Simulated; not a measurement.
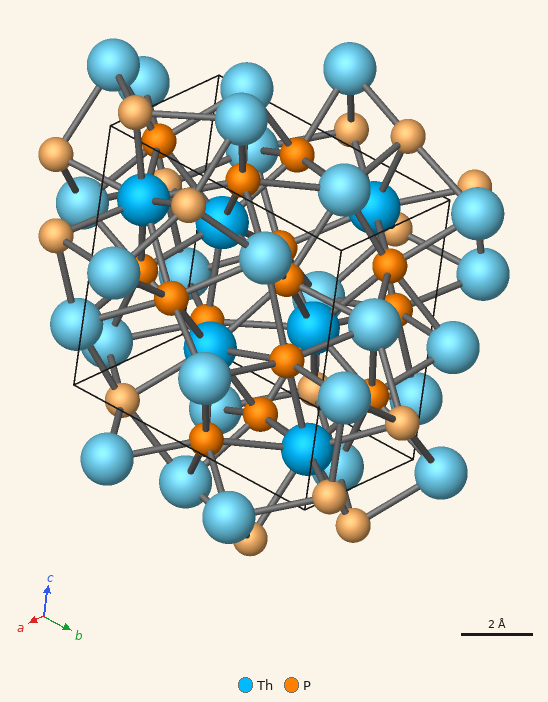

**Figure 1.** The structure (ball-and-stick view of the cell of the calculation, seen slightly off an axis; neighbours outside the cell are drawn fainter).

Field-gradient calculation, with input and output: Th₃P₄

Th₃P₄ (R3c, 14 atoms in the cell), computed with DFT, r2SCAN, plane-wave PAW, default files, scalar-relativistic, no spin polarisation.

It belongs to a series of runs on one base structure; here: equal xy, yz and zx shear strains of -1 %.

### Input file
```yaml
crystal:
  lattice:
    - [-4.351585, 4.3085, 4.3085]
    - [4.3085, -4.351585, 4.3085]
    - [4.3085, 4.3085, -4.351585]
  atoms:
    - { symbol: Th, position: [0.25, 0.625, 0.375] }
    - { symbol: Th, position: [0.375, 0.25, 0.625] }
    - { symbol: Th, position: [0.75, 0.875, 0.125] }
    - { symbol: Th, position: [0.125, 0.75, 0.875] }
    - { symbol: Th, position: [0.625, 0.375, 0.25] }
    - { symbol: Th, position: [0.875, 0.125, 0.75] }
    - { symbol: P, position: [0.1565712402, 0.1565712402, 0.1565712402] }
    - { symbol: P, position: [0.8434287598, 0.5, 0.0] }
    - { symbol: P, position: [0.5, 0.0, 0.3434287598] }
    - { symbol: P, position: [0.0, 0.8434287598, 0.5] }
    - { symbol: P, position: [0.3434287598, 0.5, 0.0] }
    - { symbol: P, position: [0.6565712402, 0.6565712402, 0.6565712402] }
    - { symbol: P, position: [0.0, 0.3434287598, 0.5] }
    - { symbol: P, position: [0.5, 0.0, 0.8434287598] }
kpoints:
  mp_grid: { grid: [4, 4, 4] }
scf:
  occupations: { method: fermi_dirac, width: 0.02 }
hamiltonian:
  xc: r2scan
  pseudopotentials: { kind: paw }
output:
  forces: true
  stress: true
  populations: true
  efg: { contact_densities: true }
```

Run on 1 thread of an x86-64 CPU, shared host.

Launch command:
```bash
dft run input.yaml --threads 1 --pin off --max-ram 3072MiB --backend cpu --events-out ev --progress --plain --runs-dir out
```

### What the program printed
```
Th: projections on atomic orbitals take those of the free atom [Xe 4f14 5d10] 5f0 6s2 6p6 6d2 7s2, of charge +0.00 (hamiltonian.pseudopotentials.projection_atoms); the dataset's partial waves leave at most 9.8e-5 of an orbital's norm unspanned inside its sphere
Th: output.efg is read without spin–orbit coupling, which moves field gradients at and beside such atoms by some per cent and up to a factor of two; PAW files take it under magnetization.noncollinear and magnetization.spin_orbit
Engine: dft, x86_64-unknown-linux-gnu
Pseudopotentials: kind: paw
Pseudopotential: Th, paw, valence charge 12, recommended cutoff 500 eV (meta_gga), Th.paw
Pseudopotential: P, paw, valence charge 5, recommended cutoff 500 eV (meta_gga), P.paw
Functional definition: r2SCAN
  parameter k0 = 0.174
  parameter k1 = 0.065
  parameter a1 = 4.9479
  exchange = r2scan_x(k0 = k0, k1 = k1, a1 = a1)
  correlation = r2scan_c
Crystal: 14 atoms, lattice volume = 319.894 Å³
Basis set: ecut = 500 eV, 8121 PW (Γ), exchange–correlation on 240×240×240 points (64 copies of the dense FFT grid, shifted against one another)
Bands: 70, of which v1, the nominal top of the filled ones, is band 56 counted from 1 (55 counted from 0)
Symmetry: 6 space group operations
Space group: R3c (ITA 161), of the structure as read, at distance tolerance 6.8e-5 Å
k-points: 13 of 64 (time reversal used)
Non-local potential: Th, projectors of the file, l = 0: 3, l = 1: 2, l = 2: 2, l = 3: 3
Non-local potential: P, projectors of the file, l = 0: 2, l = 1: 2, l = 2: 2
PAW form: soft (Blöchl's): semilocal exchange-correlation on the pseudo side does not see the compensation charge
PAW frozen core: Th, regenerated for the run's functional (the file was generated under x = pbe(κ = 0.804, μ = 0.2195149727645171), c = pbe(β = 0.06672455060314922))
PAW frozen core: P, regenerated for the run's functional (the file was generated under x = pbe(κ = 0.804, μ = 0.2195149727645171), c = pbe(β = 0.06672455060314922))
PAW one-centre angular grid: Th, 974 points (default); XC on 160 Gauss nodes
PAW one-centre angular grid: P, 302 points (default); XC on 160 Gauss nodes
Initial density: superposition of atomic densities (neutral atoms: chi_scale 0, normalization atom), corrected by the library's trained network
Initial wavefunctions: pseudopotential atomic-orbital guess
Functional: x = r2scan, c = r2scan; τ floored in thin density (d = 2e-4 eV/Å³)
SCF iter   1: F=—  HF=-85562.951851 eV  |F-HF|=—  |Δ(HF+E_count)|=         —  Δρ=1.04e-2  dr2=5.64e-1  dr2_τ=9.82e-2  ethr=1.77e-3  ⟨swp⟩=9.1  Hψ=4933  notcnv=0  defer=6
preconditioner: auto → Resta (q_TF=auto, 2.290 Å⁻¹)  ε∞=4.5  [insulator: Δε(μ)=0.432 eV  Ē_g=11.145 eV  σ=0.020 eV  W_gap=1.00  n_scr=54 (ndim 8)  ℏωp=20.8 eV  f_vac=0.000  D(μ)=0.00/eV (n_scr^D=0)  ε∞_Penn≈4.5]
SCF iter   2: F=—  HF=-85563.370189 eV  |F-HF|=—  |Δ(HF+E_count)|=   4.18e-1  Δρ=5.33e-3  dr2=8.53e-2  dr2_τ=7.95e-3  ethr=5.04e-4  ⟨swp⟩=4.0  Hψ=1897  notcnv=0  defer=112
SCF iter   3: F=—  HF=-85563.392975 eV  |F-HF|=—  |Δ(HF+E_count)|=   2.28e-2  Δρ=1.82e-3  dr2=5.55e-3  dr2_τ=2.60e-4  ethr=7.61e-5  ⟨swp⟩=5.1  Hψ=1844  notcnv=0  defer=112
SCF iter   4: F=—  HF=-85563.398224 eV  |F-HF|=—  |Δ(HF+E_count)|=   5.25e-3  Δρ=4.87e-4  dr2=1.01e-3  dr2_τ=3.30e-5  ethr=4.95e-6  ⟨swp⟩=2.3  Hψ=1475  notcnv=0  defer=112
SCF iter   5: F=—  HF=-85563.398407 eV  |F-HF|=—  |Δ(HF+E_count)|=   1.83e-4  Δρ=1.26e-4  dr2=6.75e-5  dr2_τ=1.87e-6  ethr=9.04e-7  ⟨swp⟩=2.6  Hψ=1368  notcnv=0  defer=112
SCF iter   6: F=—  HF=-85563.398344 eV  |F-HF|=—  |Δ(HF+E_count)|=   6.33e-5  Δρ=1.67e-5  dr2=4.17e-7  dr2_τ=3.12e-8  ethr=6.03e-8  ⟨swp⟩=2.1  Hψ=1376  notcnv=0  defer=112
SCF iter   7: F=-85563.398345 eV  HF=-85563.398345 eV  |F-HF|=2.24e-8  |Δ(HF+E_count)|=   6.91e-7  Δρ=4.09e-6  dr2=8.31e-8  dr2_τ=2.60e-9  ethr=8.93e-11  ⟨swp⟩=24.8  Hψ=6348  notcnv=0
SCF 1 converged in 7 iterations: F = -85563.398345 eV  dr2 = 8.31e-8
  greatest PAW one-centre occupation: 0.973 electrons in one spin orbital (limit 2), on the Th atom at site 4 (counted from 0), in its partial waves of l = 0
```

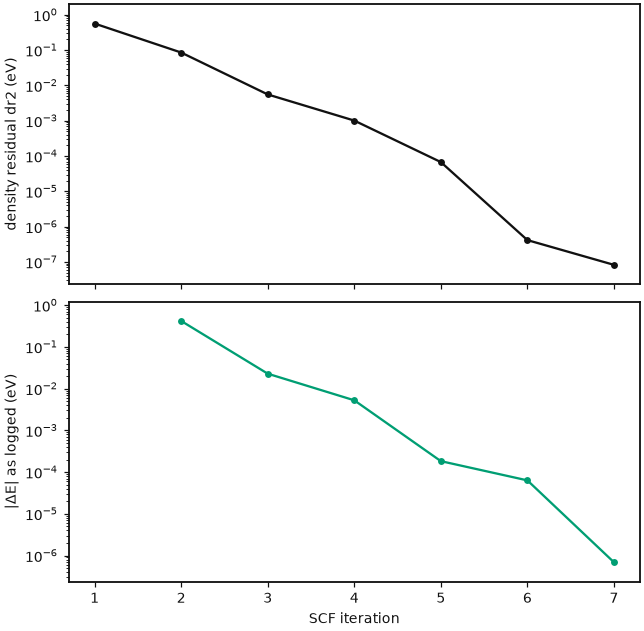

**Figure 2.** Convergence of the self-consistent field: density residual dr2 and size of the energy change against the SCF iteration. The residual falls at every step.

```
SCF converged after 7 iterations
Free energy (F): -85563.398345 eV
Harris-Foulkes:  -85563.398345 eV  (|F-HF|=2.24e-8)
Internal energy: -85563.398344 eV  (E = F + TS)
E sigma→0 (E₀):  -85563.398345 eV
Entropy (-TS):   -0.000001 eV (-0.000 meV/atom)
Fermi energy:    12.845198 eV
--- Per-component energies (eV) ---
  E_band       = 36.289738
  E_kinetic    = 1924.630134
  E_local      = -2297.720313  (includes V_loc(G=0)·N_el)
  E_nonlocal   = 1207.235212
  E_hartree    = 572.128493
  E_xc         = -2715.384869
  E_vxc        = -1704.458113  (∫ρ·V_xc dr)
  E_paw        = -77057.289094  (= ΣΔE_a)
  E_vpaw       = -318.163037  (= ΣTr[D̂ρ^β])
  E_aug_tail   = 0.000003  (compensation charges beyond the density's cutoff)
  E_vtau       = 80.511228  (kinetic-family band-sum trace: ∫τ·v_τ [+ j·A + Jᵃ·Aᵃ] dr)
  E_ewald      = -7197.157969
  E_core_change = 0.160058  (= ΣΔE_core)
  E_smearing   = -0.000001  (= −TS)
  E_closure    = 0.000000  (closes the sum)
  Σ components = -85563.398345   (vs F -85563.398345, Δ=0.00e0)
--- Forces (eV/Å), atoms counted from 1 ---
  atom   1  Th    -0.00190329     0.04744915    -0.03676600
  atom   2  Th    -0.03676600    -0.00190329     0.04744915
  atom   3  Th    -0.00190329    -0.03676600     0.04744915
  atom   4  Th     0.04744915    -0.00190329    -0.03676600
  atom   5  Th     0.04744915    -0.03676600    -0.00190329
  atom   6  Th    -0.03676600     0.04744915    -0.00190329
  atom   7  P      0.01794117     0.01794117     0.01794117
  atom   8  P      0.00207870    -0.04000177     0.01120133
  atom   9  P      0.01120133    -0.04000177     0.00207870
  atom  10  P      0.01120133     0.00207870    -0.04000177
  atom  11  P      0.00207870     0.01120133    -0.04000177
  atom  12  P      0.01794117     0.01794117     0.01794117
  atom  13  P     -0.04000177     0.00207870     0.01120133
  atom  14  P     -0.04000177     0.01120133     0.00207870
  max |Σ_I F_I| component: 1.43e-6 eV/Å
--- Stress (GPa, compression-positive) ---
        2.343949       0.670835       0.670835
        0.670835       2.343949       0.670835
        0.670835       0.670835       2.343949
  P = ⅓ Tr σ = 2.3439 GPa (23.439 kbar)
--- PAW observables at the nuclei: V_zz in 10²¹ V/m², potentials from the cell's mean, atoms counted from 1 ---
  atom   1  Th V_zz =    +2.747920   η = 0.9575   by run symmetry: allowed
            electrostatic potential = -20417.508322 V   contact ρ = 31061877.956889 e/Å³
  atom   2  Th V_zz =    +2.747920   η = 0.9575   by run symmetry: allowed
            electrostatic potential = -20417.508322 V   contact ρ = 31061877.956889 e/Å³
  atom   3  Th V_zz =    +2.747920   η = 0.9575   by run symmetry: allowed
            electrostatic potential = -20417.508322 V   contact ρ = 31061877.956889 e/Å³
  atom   4  Th V_zz =    +2.747920   η = 0.9575   by run symmetry: allowed
            electrostatic potential = -20417.508322 V   contact ρ = 31061877.956889 e/Å³
  atom   5  Th V_zz =    +2.747920   η = 0.9575   by run symmetry: allowed
            electrostatic potential = -20417.508322 V   contact ρ = 31061877.956889 e/Å³
  atom   6  Th V_zz =    +2.747920   η = 0.9575   by run symmetry: allowed
            electrostatic potential = -20417.508322 V   contact ρ = 31061877.956889 e/Å³
  atom   7  P  V_zz =    -0.575907   η = 0.0000   by run symmetry: allowed
            electrostatic potential = -1503.050465 V   contact ρ = 15994.515816 e/Å³
  atom   8  P  V_zz =    -0.524719   η = 0.3940   by run symmetry: allowed
            electrostatic potential = -1503.029651 V   contact ρ = 15994.569369 e/Å³
  atom   9  P  V_zz =    -0.524719   η = 0.3940   by run symmetry: allowed
            electrostatic potential = -1503.029651 V   contact ρ = 15994.569369 e/Å³
  atom  10  P  V_zz =    -0.524719   η = 0.3940   by run symmetry: allowed
            electrostatic potential = -1503.029651 V   contact ρ = 15994.569369 e/Å³
  atom  11  P  V_zz =    -0.524719   η = 0.3940   by run symmetry: allowed
            electrostatic potential = -1503.029651 V   contact ρ = 15994.569369 e/Å³
  atom  12  P  V_zz =    -0.575907   η = 0.0000   by run symmetry: allowed
            electrostatic potential = -1503.050465 V   contact ρ = 15994.515816 e/Å³
  atom  13  P  V_zz =    -0.524719   η = 0.3940   by run symmetry: allowed
            electrostatic potential = -1503.029651 V   contact ρ = 15994.569369 e/Å³
  atom  14  P  V_zz =    -0.524719   η = 0.3940   by run symmetry: allowed
            electrostatic potential = -1503.029651 V   contact ρ = 15994.569369 e/Å³
--- Band table (eV; the first three rows and the last of 13) ---
  k-point 0: bands = ["-27.4541", "-27.4095", "-27.4095", "-27.4076", "-27.3923", "-27.3923", "-5.6328", "-5.6328", "-5.6310", "-5.5014", "-5.4891", "-5.4891", "-5.4795", "-5.0787", "-5.0787", "-5.0739", "-4.9797", "-4.9797", "-4.8170", "-4.8170", "-4.8114", "-4.7833", "-4.7801", "-4.7801", "1.1767", "2.3458", "3.5063", "3.5116", "3.5116", "3.7183", "3.7399", "3.7399", "8.3021", "8.3141", "8.3141", "8.5356", "8.5356", "8.7741", "8.7741", "9.9548", "10.1312", "10.1312", "10.1414", "10.4625", "11.3934", "11.4119", "11.4119", "11.6418", "11.6428", "11.6428", "11.8937", "11.8937", "11.9807", "12.4505", "12.4505", "12.5027", "13.0660", "13.0660", "13.5919", "13.5937", "13.5937", "14.4864", "14.7908", "14.7908", "14.8442", "15.3248", "15.3248", "15.3435", "15.4035", "15.4035"]
  k-point 1: bands = ["-27.4464", "-27.4126", "-27.4101", "-27.4094", "-27.3943", "-27.3927", "-5.6701", "-5.6618", "-5.5908", "-5.5655", "-5.3863", "-5.3613", "-5.3026", "-5.2122", "-5.1230", "-5.0646", "-5.0058", "-4.9357", "-4.8740", "-4.8671", "-4.8634", "-4.8169", "-4.7958", "-4.7881", "1.5982", "2.4404", "3.3107", "3.3615", "3.4049", "3.5424", "3.5601", "3.6652", "8.0474", "8.2614", "8.7788", "8.7884", "9.0673", "9.1665", "9.4734", "9.8915", "9.9413", "10.0098", "10.1855", "10.5009", "10.8994", "11.0926", "11.2151", "11.2676", "11.4843", "11.5380", "11.6123", "11.7279", "11.9457", "11.9730", "12.0579", "12.5516", "13.4770", "13.6788", "13.8007", "13.8108", "13.9121", "14.4922", "14.7296", "14.8269", "14.9130", "15.0798", "15.2621", "15.3003", "15.3422", "15.4427"]
  k-point 2: bands = ["-27.4283", "-27.4283", "-27.4104", "-27.4104", "-27.3941", "-27.3941", "-5.6767", "-5.6767", "-5.4764", "-5.4764", "-5.3869", "-5.3869", "-5.1955", "-5.1955", "-5.1595", "-5.1595", "-5.0005", "-5.0005", "-4.9271", "-4.9271", "-4.8600", "-4.8600", "-4.7815", "-4.7815", "2.4889", "2.4889", "2.8690", "2.8690", "3.3128", "3.3128", "3.5901", "3.5901", "8.3644", "8.3644", "8.9694", "8.9694", "9.6221", "9.6221", "9.7914", "9.7914", "10.0553", "10.0553", "10.3353", "10.3353", "10.5051", "10.5051", "11.1126", "11.1126", "11.1886", "11.1886", "11.4739", "11.4739", "11.5772", "11.5772", "12.2920", "12.2920", "13.8253", "13.8253", "14.3516", "14.3516", "14.4294", "14.4294", "14.8437", "14.8437", "14.9475", "14.9475", "15.1350", "15.1350", "15.5224", "15.5224"]
  k-point 12: bands = ["-27.4113", "-27.4113", "-27.4113", "-27.4113", "-27.4103", "-27.4103", "-5.4765", "-5.4765", "-5.4765", "-5.4765", "-5.4686", "-5.4686", "-5.3121", "-5.3121", "-4.9755", "-4.9755", "-4.9755", "-4.9755", "-4.9394", "-4.9394", "-4.9394", "-4.9394", "-4.9327", "-4.9327", "2.8846", "2.8846", "2.8846", "2.8846", "2.8954", "2.8954", "3.7627", "3.7627", "8.8247", "8.8247", "8.8247", "8.8247", "8.8393", "8.8393", "9.4928", "9.4928", "9.4928", "9.4928", "9.5299", "9.5299", "11.1914", "11.1914", "11.1914", "11.1914", "11.2129", "11.2129", "11.6664", "11.6664", "12.5508", "12.5508", "12.5508", "12.5508", "14.5132", "14.5132", "14.5132", "14.5132", "14.5209", "14.5209", "15.1929", "15.1929", "15.2094", "15.2094", "15.2094", "15.2094", "15.2135", "15.2135"]
--- Löwdin populations: 14 sites ---
  site symbol       q [e]
     0     Th     11.6431
     1     Th     11.6431
     2     Th     11.6431
     3     Th     11.6431
     4     Th     11.6431
     5     Th     11.6431
     6      P      5.2209
     7      P      5.2215
     8      P      5.2215
     9      P      5.2215
    10      P      5.2215
    11      P      5.2209
    12      P      5.2215
    13      P      5.2215
  spilling = 0.003306 (of n_electrons = 112.000000)
```

### Results in brief

```json
{"quantity": "outcome", "value": "converged"}
{"quantity": "space group (tolerance 0.01 Å)", "value": "R3c (161)"}
{"quantity": "electrons treated", "value": "112"}
{"quantity": "free energy", "value": "−85563.3983 eV"}
{"quantity": "Fermi energy", "value": "12.845 eV"}
{"quantity": "pressure", "value": "2.34 GPa"}
{"quantity": "field gradient V_zz (10²¹ V/m²)", "value": "Th 2.75, Th 2.75, Th 2.75, Th 2.75, Th 2.75, Th 2.75, P −0.58, P −0.52 (the first 8 of 14 sites)"}
{"quantity": "largest force (length of the vector)", "value": "0.060 eV/Å"}
{"quantity": "wall time", "value": "75 s"}
{"quantity": "peak memory", "value": "1.6 GiB"}
```

### Remarks

The program warns: the field gradients leave out spin–orbit coupling. Spin–orbit coupling is left out, which matters for Th.
